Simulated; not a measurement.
## Electronic structure of TiC$_{15}$O$_{32}$ (cell with a defect) in real space

```
CELL_PARAMETERS angstrom
0.00000 -10.05336 0.00000
5.59114 -5.02668 6.74304
-5.59114 -5.02668 6.74304
ATOMIC_POSITIONS crystal
Ti 0.00000 0.00000 0.00000
C 0.20270 0.18630 0.82522
C 0.50000 0.00000 0.00000
C 0.00000 0.50000 0.50000
C 0.79730 0.17478 0.81370
C 0.50000 0.50000 0.50000
C 0.20270 0.82522 0.18630
C 0.79730 0.81370 0.17478
C 0.72658 0.51965 0.00810
C 0.00218 0.74464 0.74464
C 0.27342 0.48035 0.99190
C 0.72658 0.00810 0.51965
C 0.52800 0.73007 0.73007
C 0.27342 0.99190 0.48035
C 0.99782 0.25536 0.25536
C 0.47200 0.26993 0.26993
O 0.76133 0.73043 0.15818
O 0.98100 0.90262 0.90262
O 0.17763 0.78858 0.10444
O 0.76133 0.15818 0.73043
O 0.46641 0.94440 0.94440
O 0.17763 0.10444 0.78858
O 0.93742 0.45961 0.45961
O 0.44591 0.45484 0.45484
O 0.82237 0.21142 0.89556
O 0.06258 0.54039 0.54039
O 0.23867 0.26957 0.84182
O 0.82237 0.89556 0.21142
O 0.55409 0.54516 0.54516
O 0.23867 0.84182 0.26957
O 0.01900 0.09738 0.09738
O 0.53359 0.05560 0.05560
O 0.87055 0.46314 0.94789
O 0.14742 0.69253 0.69253
O 0.41818 0.42351 0.93234
O 0.87055 0.94789 0.46314
O 0.67241 0.68561 0.68561
O 0.41818 0.93234 0.42351
O 0.14233 0.21145 0.21145
O 0.61621 0.22489 0.22489
O 0.58182 0.57649 0.06766
O 0.85767 0.78855 0.78855
O 0.12945 0.53686 0.05211
O 0.58182 0.06766 0.57649
O 0.38379 0.77511 0.77511
O 0.12945 0.05211 0.53686
O 0.85258 0.30747 0.30747
O 0.32759 0.31439 0.31439
```

The program warned that a starting moment wasn't kept; spin-polarised, but the moments vanished.

All numbers below come from DFT PBE+D3(BJ), scalar-relativistic, plane waves, PAW.

The density is the valence pseudo-density of a PAW calculation; it isn't the true density close to the nuclei.

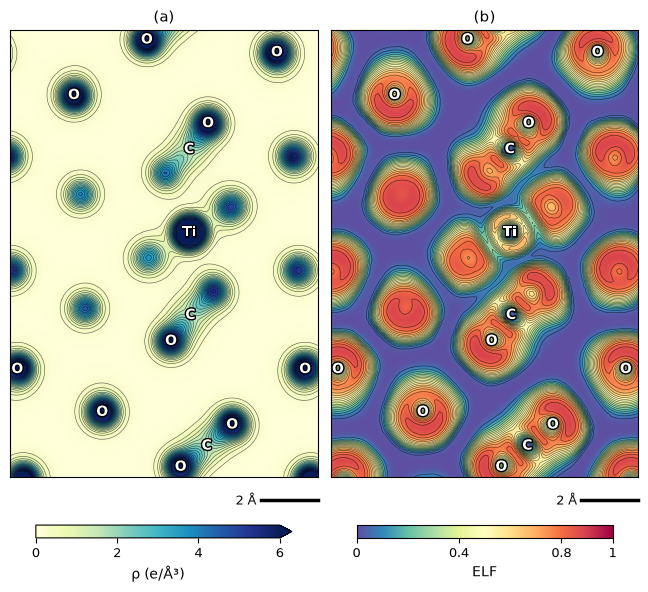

Figure 1. (a) valence electron density; (b) ELF on the (101̄) plane of the calculation cell.

Question: What do the fields say about this system?

Answer: Atoms in the plane: Ti, C and O. Atoms just off the plane (O, 0.3 Å away) can leave unmarked features too. C–O (1.16 Å): ρ at the midpoint is about 3.7 e/Å³; the ELF peaks at about 0.80 between the atoms (inside overlapping PAW spheres, so only a guide); a multiple bond. Between the atoms the lowest density in this plane is 0.002 e/Å³. The ELF also peaks beside O, away from the bonds: lone-pair regions. The features right at Ti lie inside the PAW spheres, where the map follows smoothed inner orbitals and isn't to be read closely.

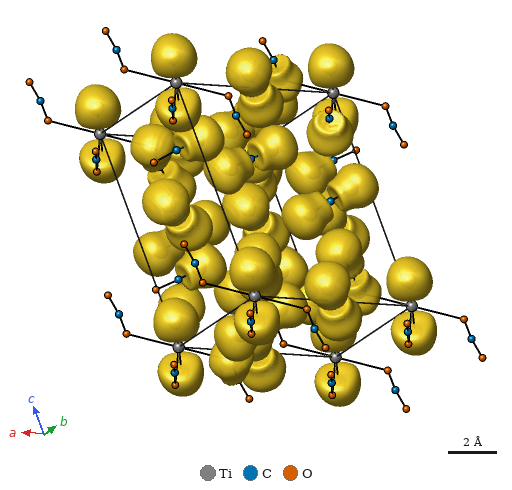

Figure 2. Isosurface of the ELF at 0.65 (yellow), seen at an oblique angle. Core shells and regions of very low density are left out. Sticks mark near contacts.

Question: Where are the electrons localised?

Answer: The ELF exceeds this value in 30 regions on O in which the atom's valence shell and bonds are merged and two regions wrapped around O (the valence shell of each), counted in one cell of 48 atoms. Any copies at cell faces, edges or corners count once. Profiles from the grid: Ti–O (1.76 Å): the ELF peaks at about 0.80 in the valence shell of O, 0.5 Å from its nucleus, and is about 0.25 at the midpoint; no shared electron pair shows on this line.

Question: Does the calculation give a band gap?

Answer: It is gapped, with a Kohn–Sham gap of 1.2 eV on the k-point mesh (the band edges may lie off the mesh, which would make the gap smaller).

Time and hardware: the PBE+D3(BJ) relaxation behind this (48 atoms in its input) took 44 s (wall time) on 4 threads of Intel Xeon 6975P-C (Granite Rapids), with a peak memory of 3.4 GiB. Launch command: `dft run input.yaml --threads 4 --pin off --max-ram 6144MiB --backend cpu --events-out ev --progress --plain --runs-dir out`. The host was shared, and the program was a development build.
